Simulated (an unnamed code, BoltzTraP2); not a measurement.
**Strain and the band edges of ZnO (zincite)**

Wanted: volume and shear deformation potentials of ZnO (zincite), with elastic constants from the same runs.

Program: the unnamed code. Level of theory: DFT PBE, scalar-relativistic, plane waves, PAW. Results are calculated unless marked as measured.

**Measured values to reproduce.**

For ZnO, wurtzite (bulk crystal), “Effect of Strain and Surface Proximity on the Acceptor Grouping in ZnO” (2023, pmc:10652265) quotes earlier work: band gap (experimental band gap quoted from earlier work) about 3.38 eV [literature gap quoted in the computational methods as the target for the +U parameters …].

### 1. Starting point

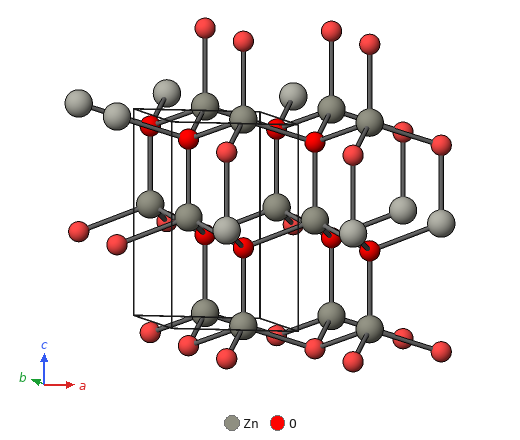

Start, viewed slightly off an axis; zinc grey, oxygen red. 2×2×1 cells are drawn. Some periodic images of atoms are drawn too.

### 2. The cell as tabulated

The cell keeps its given size, so that the results do not carry the functional's error in volume. The ions relax in it.

The input, input.yaml:

```yaml
crystal:
  lattice:
    - [3.249308, 0.0, 0.0]
    - [-1.624654, 2.813983, 0.0]
    - [0.0, 0.0, 5.205709]
  atoms:
    - { symbol: Zn, position: [0.333333, 0.666667, 0.5] }
    - { symbol: Zn, position: [0.666667, 0.333333, 0.0] }
    - { symbol: O, position: [0.666667, 0.333333, 0.37901] }
    - { symbol: O, position: [0.333333, 0.666667, 0.87901] }
kpoints:
  mp_grid: { grid: [9, 9, 6] }
hamiltonian:
  xc: pbe
scf:
  occupations: { method: gaussian, width: 0.02 }
output:
  forces: true
  stress: true
  eigenvalues: true
  populations: true
  write_density: true
  write_potential: true
  elf: true
  volumetric_format: npy
relax:
  adjacent_minimum: "off"
  f_tol: 0.001
  max_steps: 60
```

Started as:

```bash
dft run input.yaml --threads 4 --pin off --max-ram 9216MiB --backend cpu --events-out ev --progress --plain --runs-dir out
```

Numbers of over 12 decimals in the logs are rounded to 6 here.

What it wrote:

```text
[...]
atoms:
    - { symbol: Zn, position: [0.333333, 0.666667, 0.498984] }
    - { symbol: Zn, position: [0.666667, 0.333333, -0.00101553] }
    - { symbol: O, position: [0.666667, 0.333333, 0.380026] }
    - { symbol: O, position: [0.333333, 0.666667, 0.880026] }
--- Löwdin populations: 4 sites ---
  site symbol       q [e]
     0     Zn     10.5734
     1     Zn     10.5734
     2      O      7.2543
     3      O      7.2543
  spilling = 0.009572 (of n_electrons = 36.000000)
[key lines of the parts left out:]
SCF converged after 5 iterations
Free energy (F): -7773.667202 eV
Fermi energy:    7.626940 eV
P = ⅓ Tr σ = 4.9007 GPa (49.007 kbar)
```

Wall time 6.2 s (4 threads of Arm Neoverse V2, shared host); peak memory 0.4 GiB.

The steps of the relaxation:

| step | energy less that of the first step (eV) | largest force component (eV/Å) |
| --- | --- | --- |
| 1 | 0.0000 | 0.0698 |
| 2 | -0.0002 | 0.0563 |
| 3 | -0.0007 | 0.0023 |
| 4 | -0.0007 | 0.0024 |
| 5 | -0.0007 | 0.0001 |

Forces are held to the 12 operations that the run works with; a distortion that breaks them can't arise in this run.

Numbers from this step:

```
free energy                         : -7773.6672 eV
pressure                            : 4.901 GPa
energy per atom                     : -1943.4168 eV
volume per atom                     : 11.90 Å³
VBM k                               : 0, 0, 0
CBM k                               : 0, 0, 0
gap on the ground-state mesh        : 0.8035 eV
direct gap on the ground-state mesh : 0.8035 eV
```

### 3. Curvature at the band edges

The curvature is taken from levels at small steps around each extremum, in 13 directions and at two step lengths.

The input, input.yaml:

```yaml
crystal:
  lattice:
    - [3.2493078425, 0.0, 0.0]
    - [-1.6246539213, 2.8139831364, 0.0]
    - [0.0, 0.0, 5.205709]
  atoms:
    - { symbol: Zn, position: [0.3333333333, 0.6666666667, 0.4989844651] }
    - { symbol: Zn, position: [0.6666666667, 0.3333333333, -0.0010155349] }
    - { symbol: O, position: [0.6666666667, 0.3333333333, 0.3800255349] }
    - { symbol: O, position: [0.3333333333, 0.6666666667, 0.8800255349] }
kpoints:
  mp_grid: { grid: [9, 9, 6] }
hamiltonian:
  xc: pbe
scf:
  occupations: { method: gaussian, width: 0.01 }
  n_extra_bands: 10
output:
  eigenvalues: true
  eigenstates:
    kpoints:
      - [0.0, 0.0, 0.0]
      - [0.004137147, -0.002068574, 0.0]
      - [0.0, 0.003582875, 0.0]
      - [0.0, 0.0, 0.006628115]
      - [0.002925405, 0.001070772, 0.0]
      - [0.002925405, -0.003996177, 0.0]
      - [0.002925405, -0.001462702, 0.004686785]
      - [0.002925405, -0.001462702, -0.004686785]
      [... 98 more points cut here ...]
checkpoint:
  read: start.run
  write: ck
  compress: false
  write_wavefunctions: false
  write_every: 100000
```

What it wrote:

```text
Warning: checkpoint.read: basis.xc_grid differs: saved 2, current 1 (points along each axis for each point of the dense box; where the key is left out runs that use forces, runs that use the stress, dielectric runs by a finite field, finite-displacement phonons, runs of phonons.displacement_patterns under a GGA or a meta-GGA, phonons by method: dfpt, dielectric runs by the response, runs on support functions, runs on [...]
[...]
--- Band table (eV; the first three rows and the last of 48) ---
  k-point 0: bands = [... 14 lower, 6.4320, 7.1373, 7.2250, 7.2250, 8.0285, 12.4426, 15.4797, 20.0965, ... 6 higher]
  k-point 1: bands = [... 14 lower, 6.4862, 6.5855, 7.1726, 7.1726, 8.6720, 12.2118, 15.6858, 20.0991, ... 6 higher]
  k-point 2: bands = [... 14 lower, 6.6337, 6.6337, 7.0305, 7.0305, 9.6769, 11.5851, 16.3014, 18.7690, ... 6 higher]
  k-point 47: bands = [... 14 lower, 4.5278, 4.5278, 6.0041, 6.0041, 15.2475, 15.2475, 15.2611, 15.2611, ... 6 higher]
[key lines of the parts left out:]
SCF converged after 2 iterations
Free energy (F): -7773.667299 eV
Fermi energy:    7.626802 eV
```

It took 4.4 s on 4 threads; peak memory 0.37 GiB.

Numbers from this step:

```
free energy                         : -7773.6673 eV
gap                                 : 0.8036 eV
gap on the ground-state mesh        : 0.8036 eV
direct gap on the ground-state mesh : 0.8036 eV
least direct gap at the extrema     : 0.8036 eV
```

Principal masses from central differences at 0.008 and 0.03 1/Å; none where several bands meet, where no mass tensor could be fitted or where the gap at the point is too small for a parabola. Band extrema:

| band | point | k1 | k2 | k3 | valleys in the zone | degeneracy | E - E_VBM (eV) | direct gap there (eV) | m1 (m_e) | m2 (m_e) | m3 (m_e) | DOS mass of one valley (m_e) | conductivity mass (m_e) | non-parabolicity (1/eV) |
| --- | --- | --- | --- | --- | --- | --- | --- | --- | --- | --- | --- | --- | --- | --- |
| conduction | Γ | 0 | 0 | 0 | 1 | 1 | 0.8036 | 0.8036 | 0.145 | 0.145 | 0.148 | 0.146 | 0.146 | - |
| valence | Γ | 0 | 0 | 0 | 1 | 2 | 0 | 0.8036 | - | - | - | - | - | - |

The refined gap is 0.804 eV, within a few meV of the value on the ground-state mesh.

### 4. Strained cell: uniform, +0.5 %

Uniform scaling of the cell gives the volume potentials and the stiffness against it.

The cell differs from the one that the last finished run ended in (a 3.249 → 3.266 Å, b 3.249 → 3.266 Å, c 5.206 → 5.232 Å).

The input, input.yaml:

```yaml
crystal:
  lattice:
    - [3.2655543818, 0.0, 0.0]
    - [-1.6327771909, 2.828053052, 0.0]
    - [0.0, 0.0, 5.231737545]
  atoms:
    - { symbol: Zn, position: [0.3333333333, 0.6666666667, 0.4989844651] }
    - { symbol: Zn, position: [0.6666666667, 0.3333333333, -0.0010155349] }
    - { symbol: O, position: [0.6666666667, 0.3333333333, 0.3800255349] }
    - { symbol: O, position: [0.3333333333, 0.6666666667, 0.8800255349] }
kpoints:
  mp_grid: { grid: [9, 9, 4] }
hamiltonian:
  xc: pbe
scf:
  occupations: { method: gaussian, width: 0.01 }
  n_extra_bands: 8
output:
  forces: true
  stress: true
  eigenvalues: true
  eigenstates: { kpoints: [[0.0, 0.0, 0.0], [0.0, 0.0, 0.0]] }
  write_potential: true
  volumetric_format: npy
relax:
  adjacent_minimum: "off"
  f_tol: 0.002
  max_steps: 30
```

What it wrote:

```text
[...]
Crystal: 4 atoms, lattice volume = 48.316 Å³
Basis set: ecut = 420 eV, 965 PW (Γ), exchange–correlation on 48×48×72 points (8 copies of the dense FFT grid, shifted against one another)
Bands: 26, of which v1, the nominal top of the filled ones, is band 18 counted from 1 (17 counted from 0)
Symmetry: 12 space group operations
[...]
--- Relaxed structure (1 steps of the walk, 1 accepted, 0 SCFs on fresh bases) ---
  F+E_penalty+E_count = -7773.68382136 eV   max|allowed force component| = 1.155e-3 eV/Å
  atoms:
    - { symbol: Zn, position: [0.333333, 0.666667, 0.498984] }
    - { symbol: Zn, position: [0.666667, 0.333333, -0.0010155349] }
    - { symbol: O, position: [0.666667, 0.333333, 0.3800255349] }
    - { symbol: O, position: [0.333333, 0.666667, 0.8800255349] }
[key lines of the parts left out:]
SCF converged after 7 iterations
Free energy (F): -7773.683821 eV
Fermi energy:    7.391803 eV
P = ⅓ Tr σ = 2.7196 GPa (27.196 kbar)
```

The job ended after 1.8 s (4 threads; peak memory 0.38 GiB; 6.2 s of CPU time).

Hardly anything moved in the relaxation; the energy changed by under 0.2 meV an atom.

A gap read on the k-mesh alone can miss the band edges.

From the run's Fermi level; bands 1 to 18 are filled. Levels at the listed points:

| k1 | k2 | k3 | band 16 (eV) | band 17 (eV) | band 18 (eV) | band 19 (eV) | band 20 (eV) | band 21 (eV) |
| --- | --- | --- | --- | --- | --- | --- | --- | --- |
| 0 | 0 | 0 | -0.4724 | -0.3914 | -0.3914 | 0.3913 | 4.771 | 7.815 |
| 0 | 0 | 0 | -0.4724 | -0.3914 | -0.3914 | 0.3913 | 4.771 | 7.815 |

The pressure is 2.72 GPa.

### 5. Strained cell: uniform, -0.5 %

The same strain reversed: the difference of the two runs gives the linear term.

The cell differs from the one that the last finished run ended in (a 3.266 → 3.233 Å, b 3.266 → 3.233 Å, c 5.232 → 5.180 Å).

input.yaml, as its differences from that of step 4:

```diff
@@ -2,5 +2,5 @@
   lattice:
-    - [3.2655543818, 0.0, 0.0]
-    - [-1.6327771909, 2.828053052, 0.0]
-    - [0.0, 0.0, 5.231737545]
+    - [3.2330613033, 0.0, 0.0]
+    - [-1.6165306517, 2.7999132207, 0.0]
+    - [0.0, 0.0, 5.179680455]
   atoms:
```

What it wrote:

```text
[...]
Crystal: 4 atoms, lattice volume = 46.888 Å³
Basis set: ecut = 420 eV, 941 PW (Γ), exchange–correlation on 48×48×72 points (8 copies of the dense FFT grid, shifted against one another)
Bands: 26, of which v1, the nominal top of the filled ones, is band 18 counted from 1 (17 counted from 0)
Symmetry: 12 space group operations
[...]
--- Relaxed structure (2 steps of the walk, 2 accepted, 0 SCFs on fresh bases) ---
  F+E_penalty+E_count = -7773.64016158 eV   max|allowed force component| = 1.599e-3 eV/Å
  atoms:
    - { symbol: Zn, position: [0.333333, 0.666667, 0.4989844651] }
    - { symbol: Zn, position: [0.666667, 0.333333, -0.0010155349] }
    - { symbol: O, position: [0.666667, 0.333333, 0.3800255349] }
    - { symbol: O, position: [0.333333, 0.666667, 0.880026] }
[key lines of the parts left out:]
SCF converged after 4 iterations
Free energy (F): -7773.640162 eV
Fermi energy:    7.866669 eV
P = ⅓ Tr σ = 7.2309 GPa (72.309 kbar)
```

The job ended after 2.3 s (4 threads; peak memory 0.38 GiB).

Hardly anything moved in the relaxation; the energy changed by under 0.2 meV an atom.

From the run's Fermi level; bands 1 to 18 are filled. Levels at the listed points:

| k1 | k2 | k3 | band 16 (eV) | band 17 (eV) | band 18 (eV) | band 19 (eV) | band 20 (eV) | band 21 (eV) |
| --- | --- | --- | --- | --- | --- | --- | --- | --- |
| 0 | 0 | 0 | -0.506 | -0.4127 | -0.4127 | 0.4126 | 4.861 | 7.892 |
| 0 | 0 | 0 | -0.506 | -0.4127 | -0.4127 | 0.4126 | 4.861 | 7.892 |

The pressure is 7.23 GPa.

### 6. Strained cell: along x, +0.5 %

A stretch along x gives the potentials and stresses for that axis.

The cell differs from the one that the last finished run ended in (a 3.233 → 3.266 Å, b 3.233 → 3.253 Å, c 5.180 → 5.206 Å).

input.yaml, as its differences from that of step 5:

```diff
@@ -2,5 +2,5 @@
   lattice:
-    - [3.2330613033, 0.0, 0.0]
-    - [-1.6165306517, 2.7999132207, 0.0]
-    - [0.0, 0.0, 5.179680455]
+    - [3.2655543818, 0.0, 0.0]
+    - [-1.6327771909, 2.8139831364, 0.0]
+    - [0.0, 0.0, 5.205709]
   atoms:
```

What it wrote:

```text
[...]
Crystal: 4 atoms, lattice volume = 47.836 Å³
Basis set: ecut = 420 eV, 957 PW (Γ), exchange–correlation on 48×48×72 points (8 copies of the dense FFT grid, shifted against one another)
Bands: 26, of which v1, the nominal top of the filled ones, is band 18 counted from 1 (17 counted from 0)
Symmetry: 4 space group operations
[...]
--- Relaxed structure (4 steps of the walk, 4 accepted, 0 SCFs on fresh bases) ---
  F+E_penalty+E_count = -7773.67296983 eV   max|allowed force component| = 5.108e-4 eV/Å
  atoms:
    - { symbol: Zn, position: [0.333026, 0.666053, 0.498648] }
    - { symbol: Zn, position: [0.666974, 0.333947, -0.00135189] }
    - { symbol: O, position: [0.667228, 0.334457, 0.380362] }
    - { symbol: O, position: [0.332772, 0.665543, 0.880362] }
[key lines of the parts left out:]
SCF converged after 3 iterations
Free energy (F): -7773.672970 eV
Fermi energy:    7.550935 eV
P = ⅓ Tr σ = 4.1488 GPa (41.488 kbar)
```

It took 9 s on 4 threads; peak memory 0.44 GiB.

Hardly anything moved in the relaxation; the energy changed by under 0.2 meV an atom.

From the run's Fermi level; bands 1 to 18 are filled. Levels at the listed points:

| k1 | k2 | k3 | band 16 (eV) | band 17 (eV) | band 18 (eV) | band 19 (eV) | band 20 (eV) | band 21 (eV) |
| --- | --- | --- | --- | --- | --- | --- | --- | --- |
| 0 | 0 | 0 | -0.4874 | -0.4095 | -0.3968 | 0.3968 | 4.787 | 7.857 |
| 0 | 0 | 0 | -0.4874 | -0.4095 | -0.3968 | 0.3968 | 4.787 | 7.857 |

### 7. Strained cell: along x, -0.5 %

The opposite sign, so that central differences cancel the even orders.

The cell differs from the one that the last finished run ended in (a 3.266 → 3.233 Å, b 3.253 → 3.245 Å, γ 120.1 → 119.9°).

input.yaml, as its differences from that of step 6:

```diff
@@ -2,4 +2,4 @@
   lattice:
-    - [3.2655543818, 0.0, 0.0]
-    - [-1.6327771909, 2.8139831364, 0.0]
+    - [3.2330613033, 0.0, 0.0]
+    - [-1.6165306517, 2.8139831364, 0.0]
     - [0.0, 0.0, 5.205709]
```

What it wrote:

```text
[...]
Crystal: 4 atoms, lattice volume = 47.360 Å³
Basis set: ecut = 420 eV, 941 PW (Γ), exchange–correlation on 48×48×72 points (8 copies of the dense FFT grid, shifted against one another)
Bands: 26, of which v1, the nominal top of the filled ones, is band 18 counted from 1 (17 counted from 0)
Symmetry: 4 space group operations
[...]
--- Relaxed structure (4 steps of the walk, 4 accepted, 0 SCFs on fresh bases) ---
  F+E_penalty+E_count = -7773.65919796 eV   max|allowed force component| = 4.835e-4 eV/Å
  atoms:
    - { symbol: Zn, position: [0.333604, 0.667209, 0.499310] }
    - { symbol: Zn, position: [0.666396, 0.332791, -0.000689586] }
    - { symbol: O, position: [0.666080, 0.332160, 0.379700] }
    - { symbol: O, position: [0.333920, 0.667840, 0.879700] }
[key lines of the parts left out:]
SCF converged after 3 iterations
Free energy (F): -7773.659198 eV
Fermi energy:    7.709252 eV
P = ⅓ Tr σ = 5.6617 GPa (56.617 kbar)
```

Elapsed: 8.8 s, on 4 threads; peak memory 0.43 GiB.

No atom moved by 0.005 Å in the relaxation.

From the run's Fermi level; bands 1 to 18 are filled. Levels at the listed points:

| k1 | k2 | k3 | band 16 (eV) | band 17 (eV) | band 18 (eV) | band 19 (eV) | band 20 (eV) | band 21 (eV) |
| --- | --- | --- | --- | --- | --- | --- | --- | --- |
| 0 | 0 | 0 | -0.497 | -0.4129 | -0.4008 | 0.4008 | 4.838 | 7.843 |
| 0 | 0 | 0 | -0.497 | -0.4129 | -0.4008 | 0.4008 | 4.838 | 7.843 |

### 8. Strained cell: along z, +0.5 %

A stretch along z gives the potentials and stresses for that axis.

The cell differs from the one that the last finished run ended in (a 3.233 → 3.249 Å, c 5.206 → 5.232 Å; other edges change by under 0.2 %).

input.yaml, as its differences from that of step 7:

```diff
@@ -2,5 +2,5 @@
   lattice:
-    - [3.2330613033, 0.0, 0.0]
-    - [-1.6165306517, 2.8139831364, 0.0]
-    - [0.0, 0.0, 5.205709]
+    - [3.2493078425, 0.0, 0.0]
+    - [-1.6246539213, 2.8139831364, 0.0]
+    - [0.0, 0.0, 5.231737545]
   atoms:
```

What it wrote:

```text
[...]
Crystal: 4 atoms, lattice volume = 47.836 Å³
Basis set: ecut = 420 eV, 941 PW (Γ), exchange–correlation on 48×48×72 points (8 copies of the dense FFT grid, shifted against one another)
Bands: 26, of which v1, the nominal top of the filled ones, is band 18 counted from 1 (17 counted from 0)
Symmetry: 12 space group operations
[...]
--- Relaxed structure (4 steps of the walk, 4 accepted, 0 SCFs on fresh bases) ---
  F+E_penalty+E_count = -7773.67404802 eV   max|allowed force component| = 7.359e-4 eV/Å
  atoms:
    - { symbol: Zn, position: [0.333333, 0.666667, 0.499639] }
    - { symbol: Zn, position: [0.666667, 0.333333, -0.000360552] }
    - { symbol: O, position: [0.666667, 0.333333, 0.379371] }
    - { symbol: O, position: [0.333333, 0.666667, 0.879371] }
[key lines of the parts left out:]
SCF converged after 3 iterations
Free energy (F): -7773.674048 eV
Fermi energy:    7.548240 eV
P = ⅓ Tr σ = 4.1642 GPa (41.642 kbar)
```

Elapsed: 5.1 s, on 4 threads; peak memory 0.38 GiB; 17 s of CPU time.

(Part 1 of 2 ends here.)

[Launcher and loader lines and one remark on files are left out of these logs.]

[Logs are printed without paths, hosts, clocks, repeated set-up lines and the standing remarks that a program may print on its own settings, such as how far it seeks lower states.]

[Hosts, paths, dates, database ids (printed as entryN), source tags and the programs' standing remarks are cut or masked in the printed files.]
